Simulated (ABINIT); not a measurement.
**Quasiparticle gap of InP (F-43m) in ABINIT**

Wanted: ground state, empty states, screening and self-energy for InP (F-43m).

Calculated with ABINIT 10.8.3; PBE and many-body steps on it, plane waves.

**1. The structure**

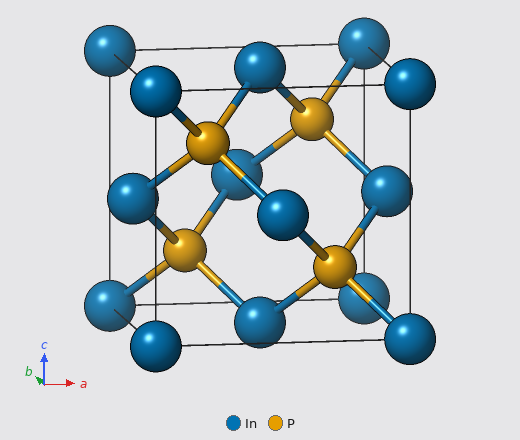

The cell as given, slightly off an axis (indium blue, phosphorus orange). This picture shows the conventional cell, with its axes. Bonds to atoms that aren't drawn are left out. Some periodic images of atoms are drawn too.

The cell and positions come from the Crystallography Open Database and are kept as given unless a step says otherwise.

**2. Ground state**

This step: ABINIT 10.8.3; DFT, PBE with spin-orbit coupling, plane waves, norm-conserving pseudopotentials.

The ground-state density comes first.

Input file run.abi:

```
acell 3*1.0 Angstrom
rprim 
  -0.000000000000 2.934350000000 2.934350000000
  2.934350000000 -0.000000000000 2.934350000000
  2.934350000000 2.934350000000 -0.000000000000
ntypat 2
znucl 49 15
natom 2
typat 1 2
xred 
  0.000000000000 0.000000000000 0.000000000000
  0.250000000000 0.250000000000 0.250000000000
pp_dirpath "pseudos"
pseudos "In.upf, P.upf"
ecut 33
nspinor 2
ngkpt 6 6 6
nshiftk 1
shiftk 0 0 0
kptopt 1
chksymbreak 0
nband 36
occopt 1
tolvrs 1e-10
nstep 60
prtwf 0
optforces 0
optstress 0
indata_prefix "in"
outdata_prefix "out"
tmpdata_prefix "tmp"
```

Run with:

```
> OMP_NUM_THREADS=1 mpirun -n 8 abinit run.abi > log
```

Numbers of over 12 decimals in the logs are rounded to 6 here.

What it wrote:

```text
.Version 10.8.3 of ABINIT. v10.8.2 released Aug 2026.

 Symmetries : space group F-4 3 m (#216); Bravais cF (face-center cubic)
================================================================================
 Values of the parameters that define the memory need of the present run
     intxc =       0    ionmov =       0      iscf =       7    lmnmax =      16
     lnmax =      16     mgfft =      45  mpssoang =       5    mqgrid =    3001
     natom =       2  nloc_mem =       1    nspden =       1   nspinor =       2
    nsppol =       1      nsym =      24    n1xccc =    2501    ntypat =       2
    occopt =       1   xclevel =       2
-    mband =          36        mffmem =           1         mkmem =           2
       mpw =        3119          nfft =       91125          nkpt =          16
================================================================================
  Rough estimation (10% accuracy) of disk space for files :
================================================================================

--------------------------------------------------------------------------------
------------- Echo of variables that govern the present computation ------------
--------------------------------------------------------------------------------
 -outvars: echo values of preprocessed input variables --------
            acell      1.8897261259E+00  1.8897261259E+00  1.8897261259E+00 Bohr

      chksymbreak           0
             ecut      3.30000000E+01 Hartree
-          fftalg         312

              ixc     -101130
              kpt      0.00000000E+00  0.00000000E+00  0.00000000E+00
                       1.66666667E-01  0.00000000E+00  0.00000000E+00
                       3.33333333E-01  0.00000000E+00  0.00000000E+00
                       5.00000000E-01  0.00000000E+00  0.00000000E+00
                       1.66666667E-01  1.66666667E-01  0.00000000E+00
                       3.33333333E-01  1.66666667E-01  0.00000000E+00
                       5.00000000E-01  1.66666667E-01  0.00000000E+00
                      -3.33333333E-01  1.66666667E-01  0.00000000E+00
                      -1.66666667E-01  1.66666667E-01  0.00000000E+00
   [... 5 further rows ...]
                      -3.33333333E-01  3.33333333E-01  1.66666667E-01
                      -3.33333333E-01  5.00000000E-01  1.66666667E-01
         kptrlatt        6    0    0      0    6    0      0    0    6
          kptrlen      4.70518853E+01
P           mkmem           2
            natom           2
            nband          36
            ngfft          45      45      45
             nkpt          16
          nspinor           2
            nstep          60
             nsym          24
           ntypat           2
              occ      1.000000  1.000000  1.000000  1.000000  1.000000  1.000000
                       1.000000  1.000000  1.000000  1.000000  1.000000  1.000000
                       1.000000  1.000000  1.000000  1.000000  1.000000  1.000000
                       1.000000  1.000000  1.000000  1.000000  1.000000  1.000000
                       1.000000  1.000000  0.000000  0.000000  0.000000  0.000000
                       0.000000  0.000000  0.000000  0.000000  0.000000  0.000000
        optforces           0
        optstress           0
            prtwf           0
            rprim     -0.0000000000E+00  2.9343500000E+00  2.9343500000E+00
[...]
spgroup         216

           tolvrs      1.00000000E-10

             xred      0.0000000000E+00  0.0000000000E+00  0.0000000000E+00
[...]
znucl       49.00000   15.00000

================================================================================

 chkinp: Checking input parameters for consistency.

================================================================================
== DATASET  1 ==================================================================
-   mpi_nproc: 8, omp_nthreads: 1 (-1 if OMP is not activated)

--- !DatasetInfo
iteration_state: {dtset: 1, }
dimensions: {natom: 2, nkpt: 16, mband: 36, nsppol: 1, nspinor: 2, nspden: 1, mpw: 3119, }
cutoff_energies: {ecut:  33.0, pawecutdg:  -1.0, }
electrons: {nelect:   2.60000000E+01, charge:   0.00000000E+00, occopt:   1.00000000E+00, tsmear:   1.00000000E-02, }

 Real(R)+Recip(G) space primitive vectors, cartesian coordinates (Bohr,Bohr^-1):
 R(1)=  0.0000000  5.5451179  5.5451179  G(1)= -0.0901694  0.0901694  0.0901694
 R(2)=  5.5451179  0.0000000  5.5451179  G(2)=  0.0901694 -0.0901694  0.0901694
 R(3)=  5.5451179  5.5451179  0.0000000  G(3)=  0.0901694  0.0901694 -0.0901694
 Unit cell volume ucvol=  3.4100625E+02 bohr^3
 Angles (23,13,12)=  6.00000000E+01  6.00000000E+01  6.00000000E+01 degrees

 getcut: wavevector=  0.0000  0.0000  0.0000  ngfft=  45  45  45
         ecut(hartree)=     33.000   => boxcut(ratio)=   2.16973

--- Pseudopotential description ------------------------------------------------
- In Generated using ONCVPSP code by D. R. Hamann
- 49.00000  21.00000  180506                  znucl, zion, pspdat
12 -101130 2 -1 1986                          pspcod,pspxc,lmax,lloc,mmax
     nproj     2     4     2     0
     spin-orbit psp
        nprojso     4     4     0
  pspatm : epsatm=   33.78520267
         --- l  ekb(1:nproj) -->
[...]
1    2.501599   -1.163416    0.002939   -0.000034
[...]
spin-orbit 1    0.465209   -0.119786    0.028195   -0.000743
  spin-orbit 2    0.049413    0.017065   -0.000103   -0.000031
 pspatm: atomic psp has been read  and splines computed

- P Generated using ONCVPSP code by D. R. Hamann
- 15.00000   5.00000  180423                  znucl, zion, pspdat
12 -101130 2 -1 1298                          pspcod,pspxc,lmax,lloc,mmax
     nproj     2     3     2     0
     spin-orbit psp
        nprojso     3     3     0
  pspatm : epsatm=    8.06211112
         --- l  ekb(1:nproj) -->
[...]
1    3.371810    0.885290    0.000254
             2   -3.154886   -0.827406
  spin-orbit 1    0.099751   -0.022775    0.007813
  spin-orbit 2    0.001367    0.000277   -0.000084
 pspatm: atomic psp has been read  and splines computed

   1.08803016E+03                                ecore*ucvol(ha*bohr**3)
--------------------------------------------------------------------------------

_setup2: Arith. and geom. avg. npw (full set) are    3085.792    3085.771

================================================================================

--- !BeginCycle
iteration_state: {dtset: 1, }
solver: {iscf: 7, nstep: 60, nline: 4, wfoptalg: 0, }
tolerances: {tolvrs: 1.00E-10, }

     iter   Etot(hartree)      deltaE(h)  residm     vres2
 ETOT  1  -205.96878398061    -2.060E+02 2.193E-01 1.813E+02
 ETOT  2  -206.35779619499    -3.890E-01 1.100E-02 2.013E+01
 ETOT  3  -206.36041912496    -2.623E-03 8.942E-04 8.090E-01
 ETOT  4  -206.36046936949    -5.024E-05 7.425E-04 1.739E-01
 ETOT  5  -206.36048881732    -1.945E-05 2.912E-05 1.036E-02
 ETOT  6  -206.36049140414    -2.587E-06 1.908E-05 2.056E-03
 ETOT  7  -206.36049171741    -3.133E-07 4.856E-06 4.173E-06
 ETOT  8  -206.36049171801    -5.922E-10 6.337E-06 2.702E-07
 ETOT  9  -206.36049171803    -2.137E-11 3.922E-06 1.610E-08
 ETOT 10  -206.36049171803    -2.615E-12 6.115E-06 3.746E-10
 ETOT 11  -206.36049171803     4.832E-13 3.919E-06 5.531E-12

 At SCF step   11       vres2   =  5.53E-12 < tolvrs=  1.00E-10 =>converged.

--- !ResultsGS
iteration_state: {dtset: 1, }
comment   : Summary of ground state results
lattice_vectors:
- [ -0.0000000,   5.5451179,   5.5451179, ]
- [  5.5451179,  -0.0000000,   5.5451179, ]
- [  5.5451179,   5.5451179,  -0.0000000, ]
lattice_lengths: [   7.84198,    7.84198,    7.84198, ]
lattice_angles: [ 60.000,  60.000,  60.000, ] # degrees, (23, 13, 12)
lattice_volume:   3.4100625E+02
convergence: {deltae:  4.832E-13, res2:  5.531E-12, residm:  3.919E-06, diffor:  0.000E+00, }
etotal    :  -2.06360492E+02
entropy   :   0.00000000E+00
fermie    :   1.82107001E-01
cartesian_stress_tensor: null
pressure_GPa: null
xred      :
- [  0.0000E+00,   0.0000E+00,   0.0000E+00, In]
- [  2.5000E-01,   2.5000E-01,   2.5000E-01,  P]
cartesian_forces: null
force_length_stats: {min: null, max: null, mean: null, }

 Integrated electronic density in atomic spheres:
 ------------------------------------------------
 Atom  Sphere_radius  Integrated_density
    1        2.00000         17.83388495
    2        2.00000          2.76358331
================================================================================

 ----iterations are completed or convergence reached----

 Mean square residual over all n,k,spin=   10.283E-09; max=  39.193E-07
 reduced coordinates (array xred) for    2 atoms
       0.000000000000      0.000000000000      0.000000000000
       0.250000000000      0.250000000000      0.250000000000
 rms dE/dt=  0.0000E+00; max dE/dt=  0.0000E+00; dE/dt below (all hartree)
    1       0.000000000000      0.000000000000      0.000000000000
    2       0.000000000000      0.000000000000      0.000000000000

 cartesian coordinates (angstrom) at end:
    1      0.000000     0.000000     0.000000
    2      1.467175     1.467175     1.467175
 length scales=  1.889726125908  1.889726125908  1.889726125908 bohr
              =  1.000000000000  1.000000000000  1.000000000000 angstroms
 prteigrs : about to open file out_EIG
 Fermi (or HOMO) energy (hartree) =   0.18211   Average Vxc (hartree)=  -0.34742
 Eigenvalues (hartree) for nkpt=  16  k points:
 kpt#   1, nband= 36, wtk=  0.00463, kpt=  0.0000  0.0000  0.0000 (reduced coord)
  -4.04392   -4.04392   -2.68807   -2.68807   -2.44377   -2.44377   -2.44377   -2.44377
  -0.35699   -0.35699   -0.35699   -0.35699   -0.32820   -0.32820   -0.32451   -0.32451
  -0.32451   -0.32451   -0.24132   -0.24132    0.17847    0.17847    0.18211    0.18211
   0.18211    0.18211    0.20638    0.20638    0.31979    0.31979    0.33654    0.33654
   0.33654    0.33654    0.49631    0.49631
 prteigrs : prtvol=0 or 1, do not print more k-points.

--- !EnergyTerms
iteration_state     : {dtset: 1, }
comment             : Components of total free energy in Hartree
kinetic             :  7.01875919780023E+01
hartree             :  7.45252683702042E+01
xc                  : -3.01426968094053E+01
Ewald energy        : -1.03918092430690E+02
psp_core            :  3.19064579415566E+00
local_psp           : -2.04392545437777E+02
non_local_psp       : -1.58106631825182E+01
total_energy        : -2.06360491718029E+02
total_energy_eV     : -5.61535504604984E+03
band_energy         : -2.65210889727072E+01

== END DATASET(S) ==============================================================
================================================================================

 -outvars: echo values of variables after computation  --------
           etotal     -2.0636049172E+02
            nband          36
             nkpt          16
          spgroup         216
 [... the other variables as echoed above ...]

 Calculation completed.
```

The job ended after 17 s (8 MPI ranks of AMD EPYC 9R45, shared host; peak memory 0.74 GiB; 2.2 min of CPU time).

This step gave:

```yaml
total_energy: -5615.3550 eV
gap: 0.6604 eV
k_of_the_valence_top: 0, 0, 0
k_of_the_conduction_bottom: 0, 0, 0
least_direct_gap: 0.6604 eV
```

The gap is direct, at Γ.

**3. Bands along the symmetry lines**

The cheap functional maps the bands first; the places of the edges decide which points the dearer methods must see.

Input file run.abi:

```
acell 3*1.0 Angstrom
rprim 
  -0.000000000000 2.934350000000 2.934350000000
  2.934350000000 -0.000000000000 2.934350000000
  2.934350000000 2.934350000000 -0.000000000000
ntypat 2
znucl 49 15
natom 2
typat 1 2
xred 
  0.000000000000 0.000000000000 0.000000000000
  0.250000000000 0.250000000000 0.250000000000
pp_dirpath "pseudos"
pseudos "In.upf, P.upf"
ecut 33
nspinor 2
iscf -2
irdden 1
kptopt 0
nkpt 26
kpt 
  0.00000000 0.00000000 0.00000000
  -0.12500000 -0.12500000 0.00000000
  -0.25000000 -0.25000000 0.00000000
  -0.37500000 -0.37500000 0.00000000
  -0.50000000 -0.50000000 0.00000000
  -0.46875000 -0.46875000 0.06250000
  -0.43750000 -0.43750000 0.12500000
  -0.40625000 -0.40625000 0.18750000
  -0.37500000 -0.37500000 0.25000000
  -0.37500000 0.00000000 0.37500000
  -0.28125000 0.00000000 0.28125000
  -0.18750000 0.00000000 0.18750000
  -0.09375000 0.00000000 0.09375000
  0.00000000 0.00000000 0.00000000
  0.00000000 0.00000000 0.12500000
  0.00000000 0.00000000 0.25000000
  0.00000000 0.00000000 0.37500000
  -0.00000000 -0.00000000 0.50000000
  -0.12500000 -0.06250000 0.43750000
  -0.25000000 -0.12500000 0.37500000
  -0.37500000 -0.18750000 0.31250000
  -0.50000000 -0.25000000 0.25000000
  -0.50000000 -0.31250000 0.18750000
  -0.50000000 -0.37500000 0.12500000
  -0.50000000 -0.43750000 0.06250000
  -0.50000000 -0.50000000 0.00000000
istwfk *1
nband 42
nbdbuf 6
tolwfr 1e-08
nstep 40
prtwf 0
prtvol 0
indata_prefix "in"
outdata_prefix "out"
tmpdata_prefix "tmp"
```

What it wrote:

```text
.Version 10.8.3 of ABINIT. v10.8.2 released Aug 2026.

 Symmetries : space group F-4 3 m (#216); Bravais cF (face-center cubic)
[... echo of the input left out ...]
== DATASET  1 ==================================================================
-   mpi_nproc: 8, omp_nthreads: 1 (-1 if OMP is not activated)

--- !DatasetInfo
iteration_state: {dtset: 1, }
dimensions: {natom: 2, nkpt: 26, mband: 42, nsppol: 1, nspinor: 2, nspden: 1, mpw: 3119, }
cutoff_energies: {ecut:  33.0, pawecutdg:  -1.0, }
electrons: {nelect:   2.60000000E+01, charge:   0.00000000E+00, occopt:   1.00000000E+00, tsmear:   1.00000000E-02, }

 Real(R)+Recip(G) space primitive vectors, cartesian coordinates (Bohr,Bohr^-1):
 R(1)=  0.0000000  5.5451179  5.5451179  G(1)= -0.0901694  0.0901694  0.0901694
 R(2)=  5.5451179  0.0000000  5.5451179  G(2)=  0.0901694 -0.0901694  0.0901694
 R(3)=  5.5451179  5.5451179  0.0000000  G(3)=  0.0901694  0.0901694 -0.0901694
 Unit cell volume ucvol=  3.4100625E+02 bohr^3
 Angles (23,13,12)=  6.00000000E+01  6.00000000E+01  6.00000000E+01 degrees

 getcut: wavevector=  0.0000  0.0000  0.0000  ngfft=  45  45  45
         ecut(hartree)=     33.000   => boxcut(ratio)=   2.16973

--- Pseudopotential description ------------------------------------------------
- In Generated using ONCVPSP code by D. R. Hamann
- 49.00000  21.00000  180506                  znucl, zion, pspdat
12 -101130 2 -1 1986                          pspcod,pspxc,lmax,lloc,mmax
     nproj     2     4     2     0
     spin-orbit psp
        nprojso     4     4     0
  pspatm : epsatm=   33.78520267
         --- l  ekb(1:nproj) -->
             0   -0.549339    8.455817
             1    2.501599   -1.163416    0.002939   -0.000034
             2   -3.303827   -0.945305
  spin-orbit 1    0.465209   -0.119786    0.028195   -0.000743
  spin-orbit 2    0.049413    0.017065   -0.000103   -0.000031
 pspatm: atomic psp has been read  and splines computed

- P Generated using ONCVPSP code by D. R. Hamann
- 15.00000   5.00000  180423                  znucl, zion, pspdat
12 -101130 2 -1 1298                          pspcod,pspxc,lmax,lloc,mmax
     nproj     2     3     2     0
     spin-orbit psp
        nprojso     3     3     0
  pspatm : epsatm=    8.06211112
         --- l  ekb(1:nproj) -->
             0    1.052847    6.598958
             1    3.371810    0.885290    0.000254
[...]
spin-orbit 1    0.099751   -0.022775    0.007813
  spin-orbit 2    0.001367    0.000277   -0.000084
 pspatm: atomic psp has been read  and splines computed

--------------------------------------------------------------------------------

================================================================================
 prteigrs : about to open file out_EIG
 Non-SCF case, kpt    1 (  0.00000  0.00000  0.00000), residuals and eigenvalues=
[...]
Non-SCF case, kpt    2 ( -0.12500 -0.12500  0.00000), residuals and eigenvalues=
[...]
4.47E-05  1.60E-04
[...]
Non-SCF case, kpt    3 ( -0.25000 -0.25000  0.00000), residuals and eigenvalues=
[...]
1.11E-04  2.44E-04
[...]
Non-SCF case, kpt   25 ( -0.50000 -0.43750  0.06250), residuals and eigenvalues=
[...]
Non-SCF case, kpt   26 ( -0.50000 -0.50000  0.00000), residuals and eigenvalues=
[...]
5.1916E-01  5.1916E-01  5.2676E-01  5.2676E-01  5.3677E-01  5.3677E-01
  5.7692E-01  5.7692E-01  6.1378E-01  6.1378E-01  6.1446E-01  6.1446E-01

--- !ResultsGS
iteration_state: {dtset: 1, }
comment   : Summary of ground state results
lattice_vectors:
- [ -0.0000000,   5.5451179,   5.5451179, ]
- [  5.5451179,  -0.0000000,   5.5451179, ]
- [  5.5451179,   5.5451179,  -0.0000000, ]
lattice_lengths: [   7.84198,    7.84198,    7.84198, ]
lattice_angles: [ 60.000,  60.000,  60.000, ] # degrees, (23, 13, 12)
lattice_volume:   3.4100625E+02
convergence: {deltae:  0.000E+00, res2:  0.000E+00, residm:  9.989E-09, diffor:  0.000E+00, }
etotal    :  -2.06360492E+02
entropy   :   0.00000000E+00
fermie    :   1.82107001E-01
cartesian_stress_tensor: null
pressure_GPa: null
xred      :
- [  0.0000E+00,   0.0000E+00,   0.0000E+00, In]
- [  2.5000E-01,   2.5000E-01,   2.5000E-01,  P]
cartesian_forces: null
force_length_stats: {min: null, max: null, mean: null, }

 Integrated electronic density in atomic spheres:
 ------------------------------------------------
 Atom  Sphere_radius  Integrated_density
[...]
================================================================================

 ----iterations are completed or convergence reached----

 Mean square residual over all n,k,spin=   46.507E-10; max=  99.885E-10
 reduced coordinates (array xred) for    2 atoms
       0.000000000000      0.000000000000      0.000000000000
       0.250000000000      0.250000000000      0.250000000000

 cartesian coordinates (angstrom) at end:
    1      0.000000     0.000000     0.000000
    2      1.467175     1.467175     1.467175
 length scales=  1.889726125908  1.889726125908  1.889726125908 bohr
              =  1.000000000000  1.000000000000  1.000000000000 angstroms
 prteigrs : about to open file out_EIG
 Eigenvalues (hartree) for nkpt=  26  k points:
 kpt#   1, nband= 42, wtk=  1.00000, kpt=  0.0000  0.0000  0.0000 (reduced coord)
[...]
kpt#   2, nband= 42, wtk=  1.00000, kpt= -0.1250 -0.1250  0.0000 (reduced coord)
[...]
kpt#   3, nband= 42, wtk=  1.00000, kpt= -0.2500 -0.2500  0.0000 (reduced coord)
[...]
kpt#  25, nband= 42, wtk=  1.00000, kpt= -0.5000 -0.4375  0.0625 (reduced coord)
[...]
0.61729    0.61736
 kpt#  26, nband= 42, wtk=  1.00000, kpt= -0.5000 -0.5000  0.0000 (reduced coord)
[...]
0.09783    0.09783    0.24588    0.24588    0.26444    0.26444    0.51916    0.51916
   0.52676    0.52676    0.53677    0.53677    0.57692    0.57692    0.61378    0.61378
   0.61446    0.61446

== END DATASET(S) ==============================================================
================================================================================

 -outvars: echo values of variables after computation  --------
            nband          42
             nkpt          26
          spgroup         216
 [... the other variables as echoed above ...]

 Calculation completed.
```

Run time: 16 s. Hardware: 8 MPI ranks; peak memory 0.69 GiB; 2 min of CPU time.

Numbers from this step:

```yaml
gap: 0.6604 eV
k_of_the_valence_top: 0, 0, 0
k_of_the_conduction_bottom: 0, 0, 0
least_direct_gap: 0.6604 eV
```

The gap is 0.660 eV, as in the run before at this level.

Electronic bands along the path, in eV, zero at the top of the highest filled band:

```
    point  band 23  band 24  band 25  band 26  band 27  band 28  band 29  band 30
        Γ     0.00     0.00     0.00     0.00     0.66     0.66     3.75     3.75
        X    -2.39    -2.39    -2.29    -2.29     1.74     1.74     2.24     2.24
        U    -3.37    -3.28    -1.97    -1.96     2.33     2.33     4.34     4.36
jump to K    -3.37    -3.28    -1.97    -1.96     2.33     2.33     4.34     4.36
        Γ     0.00     0.00     0.00     0.00     0.66     0.66     3.75     3.75
        L    -1.06    -1.06    -0.94    -0.94     1.46     1.46     4.68     4.68
        W    -3.05    -2.97    -2.91    -2.86     4.26     4.26     4.33     4.35
        X    -2.39    -2.39    -2.29    -2.29     1.74     1.74     2.24     2.24
```

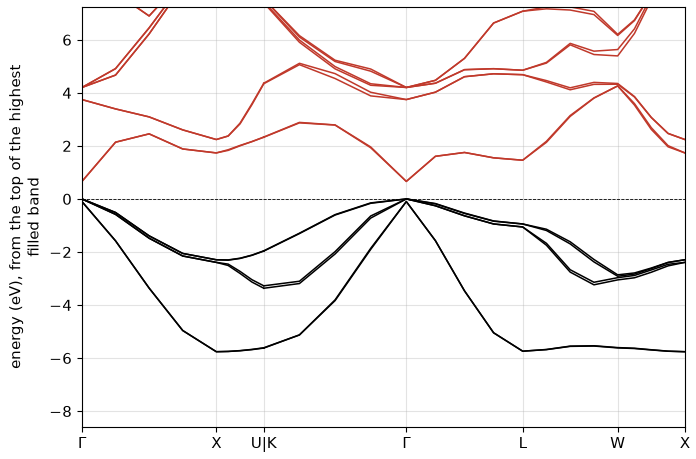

Electronic bands along the path; lines of filled and empty bands in two colours.

[end of part 1 of 2]

[Paths, hosts, dates, memory and timing lines, banners, echoed tables and standing remarks are left out of the program output.]

[Logs are printed without paths, hosts, clocks, repeated set-up lines and the standing remarks that a program may print on its own settings, such as how far it seeks lower states.]

[Runs of the session that timed out or met a known fault of the program may be left out.]

[Hosts, paths, dates, database ids (printed as entryN), source tags and the programs' standing remarks are cut or masked in the printed files.]

[G0W0 gaps are taken among the corrected bands and points alone; a level outside them can change the order at an edge.]

[Where the unnamed code stands beside ABINIT at settings called matched, ABINIT's density can come from a denser mesh and the files from another edition; pairs whose starting gaps differed by over 0.03 eV were left out, so agreement reads better than it is.]
